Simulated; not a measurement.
# TiCo2: which magnetic order is lowest

Wanted: the moments of TiCo2 and the energy of each order that was tried.

Method: PBEsol; plane-wave spin-polarised DFT, collinear, default PAW files, self-consistent single point.

The database entry behind the starting cell is an old determination (1939), so it need not match the best structure at ambient conditions.

In doubt: warnings of the run leave room for a lower electronic state (step 3), so energies may not be the lowest and differences between runs may mislead.

## 1. The structure

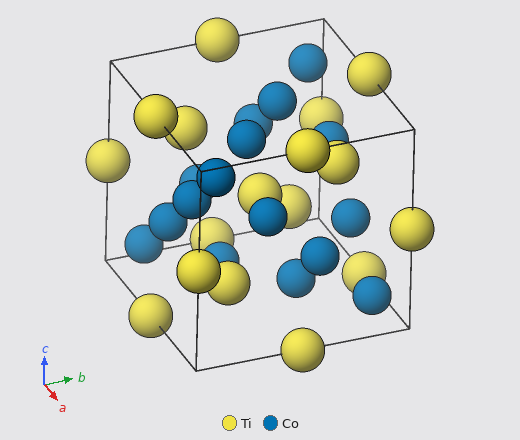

The starting structure, seen slightly off an axis (titanium yellow, cobalt blue). This picture shows the conventional cell, with its axes. Some periodic images of atoms are drawn too.

## 2. Order 1, typed as ferro ++++

The density is converged from the given moments; the state reached depends on that start.

All moments start parallel, the simplest order.

File input.yaml:

```yaml
crystal:
  lattice:
    - [0.0, 3.352, 3.352]
    - [3.352, 0.0, 3.352]
    - [3.352, 3.352, 0.0]
  atoms:
    - { symbol: Ti, position: [0.0, 0.0, 0.0] }
    - { symbol: Ti, position: [0.25, 0.25, 0.25] }
    - { symbol: Co, position: [0.625, 0.625, 0.625], spin: 2.0 }
    - { symbol: Co, position: [0.125, 0.625, 0.625], spin: 2.0 }
    - { symbol: Co, position: [0.625, 0.625, 0.125], spin: 2.0 }
    - { symbol: Co, position: [0.625, 0.125, 0.625], spin: 2.0 }
magnetization:
  spin_polarized: true
kpoints:
  mp_grid: { grid: [10, 10, 10] }
hamiltonian:
  xc: pbesol
scf:
  occupations: { method: fermi_dirac, width: 0.1 }
  lower_state_search: "off"
checkpoint:
  write: ground.run
  compress: false
  write_wavefunctions: false
  write_every: 100000
output:
  write_density: true
  write_potential: true
  elf: true
  volumetric_format: npy
```

The run is started by

```
$ dft run input.yaml --threads 4 --pin off --max-ram 8192MiB --backend cpu --events-out ev --progress --plain --runs-dir out
```

Numbers of over 12 decimals in the logs are rounded to 6 here.

The log of the run:

```text
Engine: dft, aarch64-unknown-linux-gnu
Pseudopotentials: kind: paw
Pseudopotential: Ti, paw, valence charge 12, recommended cutoff 420 eV (normal), Ti.paw
Pseudopotential: Co, paw, valence charge 17, recommended cutoff 420 eV (normal), Co.paw
Functional definition: PBEsol
  exchange = pbesol_x
  correlation = pbesol_c
Crystal: 6 atoms, lattice volume = 75.326 Å³
Basis set: ecut = 420 eV, 1459 PW (Γ)
Bands: 60, of which v1, the nominal top of the filled ones, is band 46 counted from 1 (45 counted from 0)
Symmetry: 48 space group operations
Space group: Fd-3m (ITA 227), of the structure as read, at distance tolerance 4.2e-5 Å
Magnetic group: BNS 227.128 (UNI 1630), of the structure as read, at distance tolerance 4.2e-5 Å
k-points: 47 of 1000
Non-local potential: Ti, projectors of the file, l = 0: 3, l = 1: 2, l = 2: 3, l = 3: 1
Non-local potential: Co, projectors of the file, l = 0: 3, l = 1: 2, l = 2: 3, l = 3: 1
PAW form: soft (Blöchl's): semilocal exchange-correlation on the pseudo side does not see the compensation charge
PAW frozen core: Ti, regenerated for the run's functional, and the local potential with it (the file was generated under x = pbe(κ = 0.804, μ = 0.219515), c = pbe(β = 0.066725))
PAW frozen core: Co, regenerated for the run's functional, and the local potential with it (the file was generated under x = pbe(κ = 0.804, μ = 0.219515), c = pbe(β = 0.066725))
PAW one-centre angular grid: Ti, 590 points (default); XC on 64 Gauss nodes
PAW one-centre angular grid: Co, 590 points (default); XC on 64 Gauss nodes
Initial density: superposition of atomic densities (chi_scale 0.1, normalization cell)
Starting moments: Σ|m| = 8 μB on 4 of 6 sites
Initial wavefunctions: pseudopotential atomic-orbital guess
Functional: x = pbesol(κ = 0.804, μ = 0.123457), c = pbesol(β = 0.046)
SCF iter   1: F=—  HF=-25324.463684 eV  |F-HF|=—  |Δ(HF+E_count)|=         —  Δρ=1.35e-1 (↑7.85e-2 ↓1.35e-1)  dr2=2.80e1  dr2_m=5.24e0  M=3.364 μB ∫|m|=4.378 μB  β_m=0.30  ethr=3.10e-3  ⟨swp⟩=4.4  Hψ=16064  notcnv=0  defer=3
preconditioner: auto → Kerker (q_TF=auto, 2.821 Å⁻¹)  [metal: Δε(μ)=0.006 eV  Ē_g=11.791 eV  σ=0.100 eV  W_gap=0.01  n_scr=26 (ndim 8)  ℏωp=32.0 eV  f_vac=0.000  D(μ)=6.31/eV (n_scr^D=64)]
spin=Collinear: Kerker preconditioning applied to the charge; magnetization (m = ρ↑ − ρ↓) channel mixes plain (no charge-response kernel on spin).
SCF iter   2: F=—  HF=-25322.633893 eV  |F-HF|=—  |Δ(HF+E_count)|=    1.83e0  Δρ=9.62e-2 (↑9.62e-2 ↓4.22e-2)  dr2=6.89e0  dr2_m=8.35e-1  M=4.287 μB ∫|m|=5.596 μB  β_m=0.30  ethr=3.10e-3  ⟨swp⟩=3.0  Hψ=10807  notcnv=0  defer=125
SCF iter   3: F=—  HF=-25322.113458 eV  |F-HF|=—  |Δ(HF+E_count)|=   5.20e-1  Δρ=6.44e-2 (↑4.14e-2 ↓6.44e-2)  dr2=6.00e0  dr2_m=1.43e0  M=3.360 μB ∫|m|=4.819 μB  β_m=0.30  ethr=3.10e-3  ⟨swp⟩=2.4  Hψ=8949  notcnv=0  defer=96
SCF iter   4: F=—  HF=-25321.861798 eV  |F-HF|=—  |Δ(HF+E_count)|=   2.52e-1  Δρ=4.32e-2 (↑4.32e-2 ↓3.74e-2)  dr2=5.01e0  dr2_m=1.13e-1  M=4.083 μB ∫|m|=5.656 μB  β_m=0.30  ethr=3.10e-3  ⟨swp⟩=2.5  Hψ=8492  notcnv=0  defer=65
SCF iter   5: F=—  HF=-25322.836951 eV  |F-HF|=—  |Δ(HF+E_count)|=   9.75e-1  Δρ=1.04e-1 (↑3.90e-2 ↓1.04e-1)  dr2=1.72e1  dr2_m=1.55e0  M=2.659 μB ∫|m|=4.187 μB  β_m=0.30  ethr=3.10e-3  ⟨swp⟩=3.0  Hψ=10896  notcnv=0  defer=65
SCF iter   6: F=—  HF=-25321.745965 eV  |F-HF|=—  |Δ(HF+E_count)|=    1.09e0  Δρ=2.09e-2 (↑2.09e-2 ↓1.11e-2)  dr2=4.56e-1  dr2_m=1.13e-1  M=3.300 μB ∫|m|=5.047 μB  β_m=0.30  ethr=3.10e-3  ⟨swp⟩=2.1  Hψ=7749  notcnv=0  defer=117
SCF iter   7: F=—  HF=-25321.739195 eV  |F-HF|=—  |Δ(HF+E_count)|=   6.77e-3  Δρ=1.84e-2 (↑1.29e-2 ↓1.84e-2)  dr2=4.46e-2  dr2_m=1.65e-1  M=3.020 μB ∫|m|=4.851 μB  β_m=0.30  ethr=4.96e-4  ⟨swp⟩=2.1  Hψ=6426  notcnv=0  defer=109
SCF iter   8: F=—  HF=-25321.756425 eV  |F-HF|=—  |Δ(HF+E_count)|=   1.72e-2  Δρ=1.44e-2 (↑1.44e-2 ↓9.63e-3)  dr2=1.04e-1  dr2_m=8.69e-2  M=2.991 μB ∫|m|=4.890 μB  β_m=0.30  ethr=4.85e-5  ⟨swp⟩=2.0  Hψ=7662  notcnv=0  defer=109
SCF iter   9: F=—  HF=-25321.759549 eV  |F-HF|=—  |Δ(HF+E_count)|=   3.12e-3  Δρ=1.16e-2 (↑1.16e-2 ↓1.14e-2)  dr2=5.57e-4  dr2_m=9.11e-2  M=2.851 μB ∫|m|=4.779 μB  β_m=0.30  ethr=4.85e-5  ⟨swp⟩=1.4  Hψ=5693  notcnv=0  defer=109
SCF iter  10: F=—  HF=-25321.767152 eV  |F-HF|=—  |Δ(HF+E_count)|=   7.60e-3  Δρ=1.06e-2 (↑1.01e-2 ↓1.06e-2)  dr2=1.70e-3  dr2_m=7.41e-2  M=2.765 μB ∫|m|=4.717 μB  β_m=0.30  ethr=6.06e-7  ⟨swp⟩=2.0  Hψ=7660  notcnv=0  defer=104
[...]
spin-set hold released at iteration 13 (site moments contracting): the magnetisation degrees of freedom join the quasi-Newton model from the next iteration; the mixer history was flushed
[...]
SCF iter  18: F=—  HF=-25321.796240 eV  |F-HF|=—  |Δ(HF+E_count)|=   5.35e-3  Δρ=1.50e-3 (↑1.50e-3 ↓2.79e-4)  dr2=1.27e-3  dr2_m=5.24e-4  M=2.052 μB ∫|m|=3.761 μB  β_m=0.92  ethr=2.98e-8  ⟨swp⟩=3.4  Hψ=13412  notcnv=0  defer=33
SCF iter  19: F=—  HF=-25321.797172 eV  |F-HF|=—  |Δ(HF+E_count)|=   9.31e-4  Δρ=4.87e-4 (↑1.88e-4 ↓4.87e-4)  dr2=1.09e-4  dr2_m=6.72e-5  M=1.920 μB ∫|m|=3.463 μB  β_m=0.96  ethr=2.98e-8  ⟨swp⟩=3.0  Hψ=13105  notcnv=0  defer=7
SCF iter  20: F=—  HF=-25321.797337 eV  |F-HF|=—  |Δ(HF+E_count)|=   1.65e-4  Δρ=7.10e-4 (↑4.32e-4 ↓7.10e-4)  dr2=9.26e-4  dr2_m=1.49e-5  M=1.879 μB ∫|m|=3.347 μB  β_m=0.98  ethr=2.98e-8  ⟨swp⟩=3.2  Hψ=11217  notcnv=0  defer=7  recentre
SCF iter  21: F=—  HF=-25321.797299 eV  |F-HF|=—  |Δ(HF+E_count)|=   3.79e-5  Δρ=8.65e-5 (↑7.00e-5 ↓8.65e-5)  dr2=9.38e-6  dr2_m=7.47e-7  M=1.880 μB ∫|m|=3.339 μB  β_m=0.82  ethr=2.98e-8  ⟨swp⟩=2.0  Hψ=10163  notcnv=0  defer=7
SCF iter  22: F=—  HF=-25321.797299 eV  |F-HF|=—  |Δ(HF+E_count)|=   3.48e-7  Δρ=7.32e-5 (↑4.38e-5 ↓7.32e-5)  dr2=1.07e-5  dr2_m=2.84e-7  M=1.877 μB ∫|m|=3.328 μB  β_m=0.91  ethr=1.02e-8  ⟨swp⟩=2.0  Hψ=7664  notcnv=0  defer=7
SCF iter  23: F=—  HF=-25321.797299 eV  |F-HF|=—  |Δ(HF+E_count)|=   2.88e-7  Δρ=3.41e-5 (↑1.30e-5 ↓3.41e-5)  dr2=1.46e-6  dr2_m=1.14e-7  M=1.877 μB ∫|m|=3.326 μB  β_m=0.95  ethr=1.02e-8  ⟨swp⟩=1.0  Hψ=5632  notcnv=0  defer=7
SCF iter  24: F=—  HF=-25321.797299 eV  |F-HF|=—  |Δ(HF+E_count)|=   1.56e-8  Δρ=1.09e-5 (↑1.09e-5 ↓7.06e-6)  dr2=2.02e-7  dr2_m=5.26e-9  M=1.877 μB ∫|m|=3.327 μB  β_m=0.86  ethr=1.59e-9  ⟨swp⟩=1.5  Hψ=6097  notcnv=0  defer=7
iter 25 met the thresholds in force, and the SCF goes on: an eigenvalue changes by 0.56 meV, over its tolerance of 0.50 meV (output.eigenvalues, Limitations)
SCF iter  25: F=-25321.797299 eV  HF=-25321.797299 eV  |F-HF|=4.10e-8  |Δ(HF+E_count)|=   1.72e-9  Δρ=4.85e-6 (↑4.85e-6 ↓3.08e-6)  dr2=4.52e-8  dr2_m=1.04e-9  M=1.878 μB ∫|m|=3.328 μB  β_m=0.93  ethr=1.09e-10  ⟨swp⟩=2.5  Hψ=10559  notcnv=0
SCF iter  26: F=-25321.797299 eV  HF=-25321.797299 eV  |F-HF|=3.42e-10  |Δ(HF+E_count)|=   1.99e-9  Δρ=5.60e-7 (↑5.60e-7 ↓2.28e-7)  dr2=3.79e-10  dr2_m=5.75e-11  M=1.878 μB ∫|m|=3.329 μB  ethr=4.91e-11  ⟨swp⟩=1.0  Hψ=12485  notcnv=0
SCF 1 converged in 26 iterations: F = -25321.797299 eV  dr2 = 3.79e-10
  greatest PAW one-centre occupation: 1.000 electrons in one spin orbital (limit 2), on the Co atom at site 4 (counted from 0), in its partial waves of l = 0
SCF converged after 26 iterations
an eigenvalue changed by more than its tolerance at an iteration that met the thresholds in force, so the SCF went on 1 time: the last check found none over its tolerance
Magnetization: 1.8782 μB (46.9391 up, 45.0609 down)
Absolute magnetization: 3.3285 μB (∫|ρ↑−ρ↓|, with the PAW one-centre terms)
Spin contamination: 0.2396 ħ² per cell (⟨S²⟩ above its minimum at these occupations)
Per-site moments (μB) at R_I (Å): [(-0.251399, 1.146474), (-0.251399, 1.146474), (0.647292, 0.977717), (0.647292, 0.977717), (0.647292, 0.977717), (0.647292, 0.977717)]
Free energy (F): -25321.797299 eV
Harris-Foulkes:  -25321.797299 eV  (|F-HF|=3.42e-10)
Internal energy: -25321.510775 eV  (E = F + TS)
E sigma→0 (E₀):  -25321.654037 eV
Entropy (-TS):   -0.286524 eV (-47.754 meV/atom)
Fermi energy:    16.859963 eV
--- Per-component energies (eV) ---
  E_band       = -1330.011856
  E_kinetic    = 2366.607846
  E_local      = -14361.209518  (includes V_loc(G=0)·N_el)
  E_nonlocal   = 1828.681812
  E_hartree    = 6091.246968
  E_xc         = -827.755979
  E_vxc        = -1065.516263  (∫ρ·V_xc dr)
  E_paw        = -7969.226729  (= ΣΔE_a)
  E_vpaw       = -2281.068064  (= ΣTr[D̂ρ^β])
  E_aug_tail   = 0.000459  (compensation charges beyond the density's cutoff)
  E_ewald      = -12450.888079
  E_core_change = 1.032446  (= ΣΔE_core)
  E_smearing   = -0.286524  (= −TS)
  E_closure    = 0.000000  (closes the sum)
  Σ components = -25321.797299   (vs F -25321.797299, Δ=0.00e0)
--- Band table (eV; the first three rows and the last of 94) ---
  k-point 0 ↑: bands = [... 42 lower, 15.9215, 15.9215, 16.2054, 16.2054, 16.2054, 17.2653, 17.2653, 17.2653, ... 10 higher]
  k-point 1 ↑: bands = [... 42 lower, 16.0292, 16.0292, 16.1748, 16.3281, 16.3281, 17.2334, 17.2652, 17.3155, ... 10 higher]
  k-point 2 ↑: bands = [... 42 lower, 15.9046, 16.1101, 16.1101, 16.6114, 16.6114, 16.7936, 17.2652, 17.3548, ... 10 higher]
  k-point 46 ↓: bands = [... 42 lower, 16.1986, 16.1986, 16.9442, 16.9442, 17.2952, 17.2952, 17.7222, 17.7222, ... 10 higher]
```

Elapsed: 16 s, on 4 threads of Arm Neoverse V2, shared host; peak memory 0.62 GiB.

Site moment by atom:

```
atom  site moment (μB)
 Ti1            -0.251
 Ti2            -0.251
 Co3             0.647
 Co4             0.647
 Co5             0.647
 Co6             0.647
```

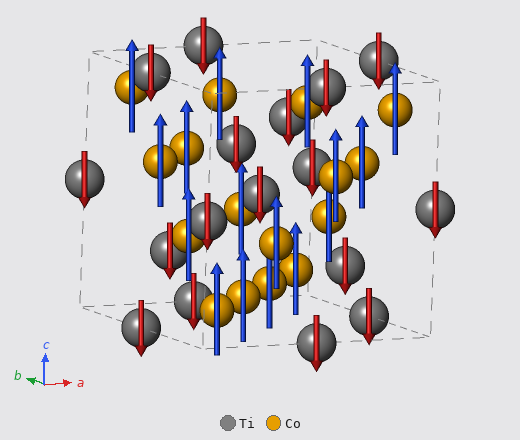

Site moment as arrows, the longest 0.647 μB. Up and down stand for the sign. Arrows give size and sign along the axis of quantisation, drawn up and down the page. Each arrow also spans its atom, so small moments look longer than they are. The two directions have two colours. Some periodic images of atoms are drawn too.

The run ends ferrimagnetic, with moments up to 0.647 μB.

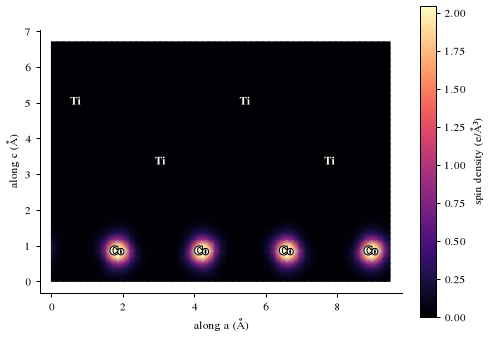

Spin density in the ac plane of a cell with a along [110], b along [-110] and c along [001] of the cube at fractional y = 0.000, with atoms of Ti and Co within 0.2 Å of it. The map starts off the cell's origin, so that atoms lie inside it.

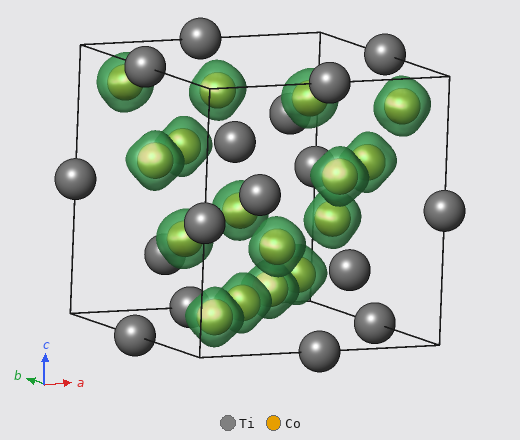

Surface of spin density = 0.089 e/Å³, which holds about 70 % of the integral of its size.

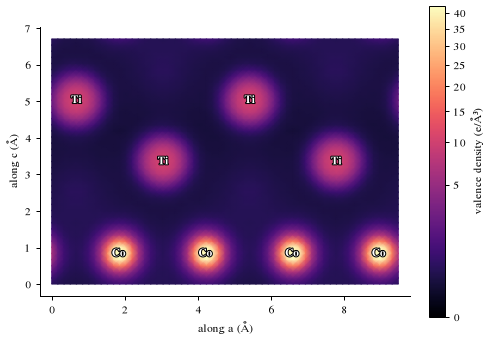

Valence density in the ac plane of a cell with a along [110], b along [-110] and c along [001] of the cube at fractional y = 0.000, with atoms of Ti and Co within 0.2 Å of it. It is the smooth field of the valence electrons, not physical close to the nuclei. The map starts off the cell's origin, so that atoms lie inside it. The colour scale is stretched toward low values.

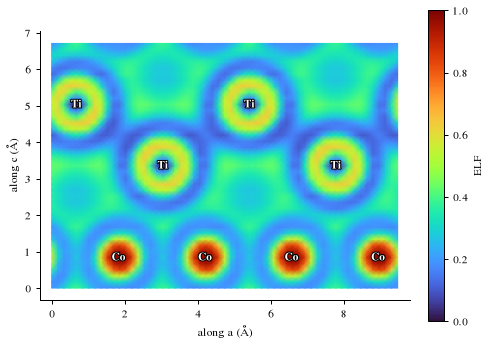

ELF in the ac plane of a cell with a along [110], b along [-110] and c along [001] of the cube at fractional y = 0.000, with atoms of Ti and Co within 0.2 Å of it. It is the smooth field of the valence electrons, not physical close to the nuclei. The map starts off the cell's origin, so that atoms lie inside it.

## 3. Order 2, typed as antiferro ++−−

Now an order with opposed moments, at the same cutoff and smearing.

input.yaml, the sections that differ from step 2:

```yaml
crystal:
  lattice:
    - [0.0, 3.352, 3.352]
    - [3.352, 0.0, 3.352]
    - [3.352, 3.352, 0.0]
  atoms:
    - { symbol: Ti, position: [0.0, 0.0, 0.0] }
    - { symbol: Ti, position: [0.25, 0.25, 0.25] }
    - { symbol: Co, position: [0.625, 0.625, 0.625], spin: 2.0 }
    - { symbol: Co, position: [0.125, 0.625, 0.625], spin: 2.0 }
    - { symbol: Co, position: [0.625, 0.625, 0.125], spin: -2.0 }
    - { symbol: Co, position: [0.625, 0.125, 0.625], spin: -2.0 }
# magnetization, kpoints, hamiltonian, scf, checkpoint: as in step 2
# output: removed
```

The log of the run:

```text
[...]
Crystal: 6 atoms, lattice volume = 75.326 Å³
Basis set: ecut = 420 eV, 1459 PW (Γ)
Bands: 60, of which v1, the nominal top of the filled ones, is band 46 counted from 1 (45 counted from 0)
Symmetry: 8 space group operations
[...]
k-points: 171 of 1000
[...]
Starting moments: Σ|m| = 8 μB on 4 of 6 sites
Starting magnetic order: altermagnet, d-wave, planar spin-momentum locking; spin-degenerate planes through Γ normal to [1 -1 1], [1 1 -1] of the run's lattice
[...]
SCF iter   1: F=—  HF=-25324.212775 eV  |F-HF|=—  |Δ(HF+E_count)|=         —  Δρ=1.22e-1 (↑1.22e-1 ↓1.22e-1)  dr2=2.97e1  dr2_m=6.75e0  M=-0.000 μB ∫|m|=3.681 μB  β_m=0.30  ethr=3.10e-3  ⟨swp⟩=3.6  Hψ=59043  notcnv=0  defer=78
[...]
SCF iter  15: F=—  HF=-25321.717094 eV  |F-HF|=—  |Δ(HF+E_count)|=   1.01e-2  Δρ=1.43e-2 (↑1.43e-2 ↓1.43e-2)  dr2=4.77e-3  dr2_m=1.40e-1  M=-0.002 μB ∫|m|=1.796 μB  β_m=0.30  ethr=1.78e-6  ⟨swp⟩=2.1  Hψ=27733  notcnv=0  defer=232
[...]
spin-set hold released at iteration 15 (site moments' squared step at or under half its running peak, from the soft ceiling on): the magnetisation degrees of freedom join the quasi-Newton model from the next iteration; the mixer history was flushed
SCF iter  16: F=—  HF=-25321.725934 eV  |F-HF|=—  |Δ(HF+E_count)|=   8.84e-3  Δρ=1.30e-2 (↑1.30e-2 ↓1.30e-2)  dr2=3.52e-3  dr2_m=1.15e-1  M=-0.002 μB ∫|m|=1.695 μB  β_m=0.65  ethr=1.78e-6  ⟨swp⟩=2.2  Hψ=28702  notcnv=0  defer=180
[...]
SCF iter  40: F=-25321.787106 eV  HF=-25321.787106 eV  |F-HF|=4.37e-11  |Δ(HF+E_count)|=  3.49e-10  Δρ=2.58e-7 (↑8.75e-8 ↓2.58e-7)  dr2=4.44e-11  dr2_m=1.60e-11  M=-0.000 μB ∫|m|=0.000 μB  ethr=1.00e-12  ⟨swp⟩=1.0  Hψ=56265  notcnv=0
WARN: the starting moments were not kept: the SCF closed with an absolute magnetisation of 1.3e-4 μB, where they sum to 8 μB in size (4 sites). That is at most 0.1 of that sum. Measured as dr2_m measures the in/out step, that magnetisation stands 7.4e-9 eV from none, at or under the dr2_threshold of 1.0e-7 eV: it is no larger than a step whose dr2_m would equal this threshold. The system may hold no moment; this SCF  [...]
The SCF converged. Along the directions that its mixing steps explored, a Ritz value of the dielectric operator 1 − χ₀K read negative at each of the last 4 readings (its real part and the size of its imaginary part sum to between -0.031 and -0.031).
SCF 1 converged in 40 iterations: F = -25321.787106 eV  dr2 = 4.44e-11
[...]
No search for a lower state was made along the close's negative reading: the deck asks for none (scf.lower_state_search: off) (following: asked_to_warn; scf.lower_state_search in the input reference).
SCF converged after 40 iterations
Magnetization: -0.0001 μB (46.0000 up, 46.0000 down)
Absolute magnetization: 0.0001 μB (∫|ρ↑−ρ↓|, with the PAW one-centre terms)
[...]
Per-site moments (μB) at R_I (Å): [(9.762275722739678e-6, 1.146474), (9.7622757228934e-6, 1.146474), (-2.2217464554596886e-5, 0.977717), (-2.2217464554595253e-5, 0.977717), (-2.9477756577526878e-5, 0.977717), (-2.9477756577041318e-5, 0.977717)]
Free energy (F): -25321.787106 eV
[...]
Internal energy: -25321.491829 eV  (E = F + TS)
E sigma→0 (E₀):  -25321.639468 eV
Entropy (-TS):   -0.295277 eV (-49.213 meV/atom)
Fermi energy:    16.830872 eV
[...]
```

Elapsed: 81 s, on 4 threads; peak memory 1.2 GiB; 5.3 min of CPU time.

[end of part 1 of 2]

[Logs and program files are shortened in this print: banners, set-up blocks, solver, clock and traceback lines can be left out without a mark of their own.]

[Logs are printed without paths, hosts, clocks, repeated set-up lines and the standing remarks that a program may print on its own settings, such as how far it seeks lower states.]

[Hosts, paths, dates, database ids (printed as entryN), source tags and the programs' standing remarks are cut or masked in the printed files.]

[Where a cell is said to come from a database of computed structures, the database is the Materials Project.]
